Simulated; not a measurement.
# CsHgF₃: crystal structure

CsHgF₃, cubic, space group Pm3̄m (No. 221), with a = 4.666 Å. This is the relaxed structure, by PBE.

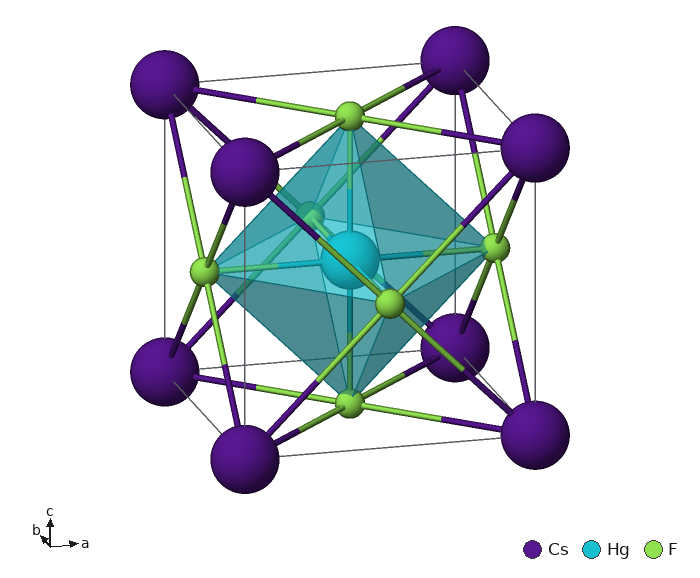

The Hg atoms sit inside the shaded polyhedra. The frame is the conventional cell.

Each Cs has twelve F neighbours, 3.30 Å away, at the corners of a regular cuboctahedron. Around each Hg lie six F, at the corners of a regular octahedron, 2.33 Å away. The CsF₁₂ cuboctahedra share faces and corners with one another. The HgF₆ octahedra share corners with one another. Each F is bound to four Cs and two Hg. The bonds link all atoms into one three-dimensional net.

The conventional cell holds 1 formula unit in 101.6 Å³, which makes a density of 6.38 g/cm³. Whether CsHgF₃ takes this structure at room conditions isn't tested here.

Run time: 14 s on 1 thread of Intel Xeon Platinum 8375C at 2.90GHz (Ice Lake), shared host (cell relaxation, PBE, CsHgF3, 5 atoms, k-mesh 6×6×6, cutoff 420 eV).
